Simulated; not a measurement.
# C2H8N2: one molecule under many settings, part 2 of 2

Gaussian basis; the settings change from run to run. Earlier steps stand in the parts before.

### 9 RPBE/def2-TZVPD

This run has multiplicity 3, restricted open-shell orbitals, coordinates scaled by 1.25, high accuracy.

The input, in.yaml:

```yaml
crystal:
  periodic: [false, false, false]
  atoms:
    - {symbol: C, position_ang: [-0.944940, 1.526009, -0.004137]}
    - {symbol: N, position_ang: [-0.203531, 0.266712, 1.059792]}
    - {symbol: C, position_ang: [1.043996, -0.759690, 0.229066]}
    - {symbol: N, position_ang: [0.373504, -1.995598, -0.894871]}
    - {symbol: H, position_ang: [-1.687194, 0.930177, -0.984508]}
    - {symbol: H, position_ang: [-1.796413, 2.305871, 0.722384]}
    - {symbol: H, position_ang: [-0.023629, 2.347401, -0.619857]}
    - {symbol: H, position_ang: [0.308563, 0.808213, 2.081837]}
    - {symbol: H, position_ang: [1.941296, -0.002514, -0.494138]}
    - {symbol: H, position_ang: [1.751560, -1.401224, 1.207508]}
    - {symbol: H, position_ang: [-0.106012, -1.461513, -1.935406]}
    - {symbol: H, position_ang: [-0.561077, -2.632844, -0.325169]}
basis:
  gaussian: {orbitals: def2-TZVPD}
magnetization: {spin_polarized: false, initial_magnetization: 2}
hamiltonian: {xc: {name: RPBE}}
accuracy: high
output: {forces: true}
```

Started as:

```sh
$ dft run in.yaml --threads 2 --pin off --events-out ev --progress --plain --max-ram 4352MiB
```

Output (excerpt; [...] marks lines left out):

```text
Functional definition: RPBE
  name "RPBE"
  cite "Hammer, Hansen & Nørskov, Phys. Rev. B 59, 7413 (1999) doi:10.1103/PhysRevB.59.7413"
  cite "Perdew, Burke & Ernzerhof, Phys. Rev. Lett. 77, 3865 (1996) doi:10.1103/PhysRevLett.77.3865"
[...]
3991 factors; integrals over basis functions are off by at most 3.7e-9 eV
[...]
mean field -5173.82950207 eV, -190.1347272537 hartree, gradient 3.2e-8 eV, S^2 2.000000; 12 other end points of the search recorded, 0 dependent functions left out
[...]
reference -5173.82950767 eV, -190.1347274594 hartree; 18, 16 occupied and 202, 204 virtual orbitals, 3991 factors
Total energy: -5173.82950767 eV, -190.1347274594 hartree
Atom 0 at    -0.944940     1.526009    -0.004137 Å, force    -2.877978     1.912517    -1.428222 eV/Å
Atom 1 at    -0.203531     0.266712     1.059792 Å, force     3.311737     3.406478    -0.086191 eV/Å
Atom 2 at     1.043996    -0.759690     0.229066 Å, force     1.649699    -2.811127    -0.758454 eV/Å
Atom 3 at     0.373504    -1.995598    -0.894871 Å, force    -2.378783     1.039686     0.106165 eV/Å
Atom 4 at    -1.687194     0.930177    -0.984508 Å, force     2.228903     1.813103     2.864249 eV/Å
Atom 5 at    -1.796413     2.305871     0.722384 Å, force     2.490582    -2.172761    -2.300724 eV/Å
Atom 6 at    -0.023629     2.347401    -0.619857 Å, force    -2.487281    -2.562908     1.962962 eV/Å
Atom 7 at     0.308563     0.808213     2.081837 Å, force    -1.738919    -1.427324    -1.538584 eV/Å
Atom 8 at     1.941296    -0.002514    -0.494138 Å, force    -2.801935    -2.038756     2.101302 eV/Å
Atom 9 at     1.751560    -1.401224     1.207508 Å, force    -2.021547     1.610128    -3.099752 eV/Å
Atom 10 at    -0.106012    -1.461513    -1.935406 Å, force     1.401423    -1.601048     4.207936 eV/Å
Atom 11 at    -0.561077    -2.632844    -0.325169 Å, force     3.224100     2.832012    -2.030686 eV/Å
Dipole moment:    -0.034496     0.099869    -0.019334 e Å
```

It took 58 s on 2 threads of Arm Neoverse V1, shared host; peak memory 1.5 GiB.

Largest force 4.752 eV/Å, dipole 0.52 D.

### 10 B97M-V/def2-TZVPD

This run has atoms shaken by 0.03 Å, finite nuclei.

The input, in.yaml:

```yaml
crystal:
  periodic: [false, false, false]
  atoms:
    - {symbol: C, position_ang: [-0.824670, 1.222934, 0.051888]}
    - {symbol: N, position_ang: [-0.112634, 0.173790, 0.812970]}
    - {symbol: C, position_ang: [0.863197, -0.585820, 0.168408]}
    - {symbol: N, position_ang: [0.311282, -1.611377, -0.706593]}
    - {symbol: H, position_ang: [-1.383145, 0.699876, -0.781114]}
    - {symbol: H, position_ang: [-1.425838, 1.846902, 0.518751]}
    - {symbol: H, position_ang: [-0.048888, 1.852963, -0.544923]}
    - {symbol: H, position_ang: [0.247850, 0.625985, 1.668417]}
    - {symbol: H, position_ang: [1.535434, 0.076647, -0.362488]}
    - {symbol: H, position_ang: [1.366716, -1.058805, 0.971089]}
    - {symbol: H, position_ang: [-0.012546, -1.181179, -1.526135]}
    - {symbol: H, position_ang: [-0.441384, -2.062364, -0.241615]}
basis:
  gaussian: {orbitals: def2-TZVPD, nuclear_model: gaussian}
hamiltonian: {xc: {name: B97M-V}}
output: {forces: true}
```

Launched as before.

Output (excerpt; [...] marks lines left out):

```text
Functional definition: B97M-V
  name "B97M-V"
  cite "Mardirossian & Head-Gordon, J. Chem. Phys. 142, 074111 (2015) doi:10.1063/1.4907719"
  cite "Becke, J. Chem. Phys. 107, 8554 (1997) doi:10.1063/1.475007"
  cite "Vydrov & Van Voorhis, J. Chem. Phys. 133, 244103 (2010) doi:10.1063/1.3521275"
  # Of w^i u^j: cxij and so on, Table III.
[...]
  gx(w, u) = cx00 + cx01*u + cx02*u^2 + (cx10 + cx11*u)*w
  gss(w, u) = css00 + css02*u^2 + css10*w + (css32*w^3 + css42*w^4)*u^2
  gos(w, u) = cos00 + cos01*u + cos03*u^3 + cos10*w + cos32*w^3*u^2
[...]
      + integral(e_c_pw_mod_opposite_spin*gos(b97_w_opposite, b97_u_opposite)) + vv10(b, c)
1114 factors; their error is unknown
[...]
mean field -5184.99793449 eV, -190.5451595748 hartree, gradient 3.5e-5 eV, S^2 0.000000; 0 other end points of the search recorded, 0 dependent functions left out
[...]
Atom 2 at     0.863197    -0.585820     0.168408 Å, force    -0.334797    -0.475971    -0.750046 eV/Å
Atom 3 at     0.311282    -1.611377    -0.706593 Å, force     1.711900     0.345531     0.621890 eV/Å
Atom 4 at    -1.383145     0.699876    -0.781114 Å, force     0.285711     0.661443     1.006598 eV/Å
Atom 5 at    -1.425838     1.846902     0.518751 Å, force    -2.671411     2.399607     2.763125 eV/Å
Atom 6 at    -0.048888     1.852963    -0.544923 Å, force    -1.039665    -0.568678     0.849097 eV/Å
Atom 7 at     0.247850     0.625985     1.668417 Å, force    -0.126385    -0.637187    -0.748071 eV/Å
Atom 8 at     1.535434     0.076647    -0.362488 Å, force     0.574569    -0.227263    -0.678552 eV/Å
Atom 9 at     1.366716    -1.058805     0.971089 Å, force     0.935402    -0.581772     0.488717 eV/Å
Atom 10 at    -0.012546    -1.181179    -1.526135 Å, force    -0.649796     0.345618    -1.157868 eV/Å
Atom 11 at    -0.441384    -2.062364    -0.241615 Å, force    -0.637907    -0.251534     0.291408 eV/Å
Dipole moment:    -0.103101     0.310935     0.101616 e Å
```

Wall time 15 s (2 threads of Arm Neoverse V1, shared host); peak memory 0.31 GiB.

Largest force 7.796 eV/Å, dipole 1.65 D.

### 11 The runs in one table

```
                level  charge  multiplicity  geometry  functions  energy (eV)   time
 CAM-B3LYP/cc-pVTZ-DK       0             1   relaxed        232    -5186.081  2.6 s
     SVWN5/cc-pVTZ-DK       0             1   relaxed        232    -5143.361  2.5 s
     wB97M-V/def2-SVP       0             3   relaxed         96    -5170.661   80 s
        RPBE/def2-SVP       1             2   relaxed         96    -5172.062  4.6 s
CAM-B3LYP/aug-cc-pVTZ       0             1   relaxed        368    -5183.785   11 s
  PBEsol/ANO-RCC-VTZP      -1             2    shaken        232    -5155.225   35 s
      B3LYP/def2-TZVP       0             1   relaxed        172    -5186.741  2.7 s
      RPBE/def2-TZVPD       0             3    scaled        220    -5173.830   58 s
    B97M-V/def2-TZVPD       0             1    shaken        220    -5184.998   15 s
```

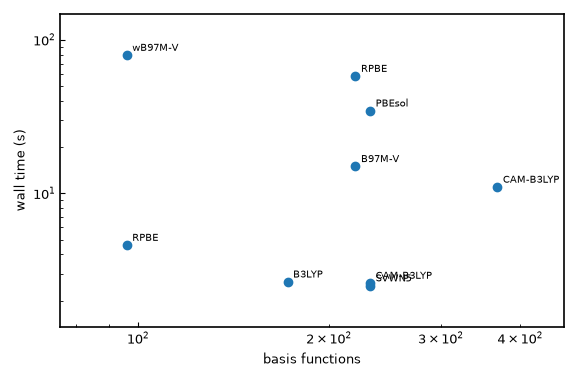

Wall time against the number of basis functions (shared host).

### 12 What came out

What follows sums up all 2 parts.

| quantity | value |
| --- | --- |
| runs | 9 |
| quickest | SVWN5/cc-pVTZ-DK, 2.5 s |
| slowest | wB97M-V/def2-SVP, 80 s |
| spread of total energies, same state and geometry | 43.4 eV |

Run time spans a factor of 32, from SVWN5/cc-pVTZ-DK to wB97M-V/def2-SVP. The jobs differ in tasks and options as well as level. Total energies at one charge and spin differ by 43 eV between levels, so only differences within one level mean anything. At the PBE0-D4/def2-TZVP geometry and in the same state, runs without warnings or point charges leave forces up to 0.67 eV/Å (SVWN5/cc-pVTZ-DK), against 7.8 eV/Å where the atoms were moved.
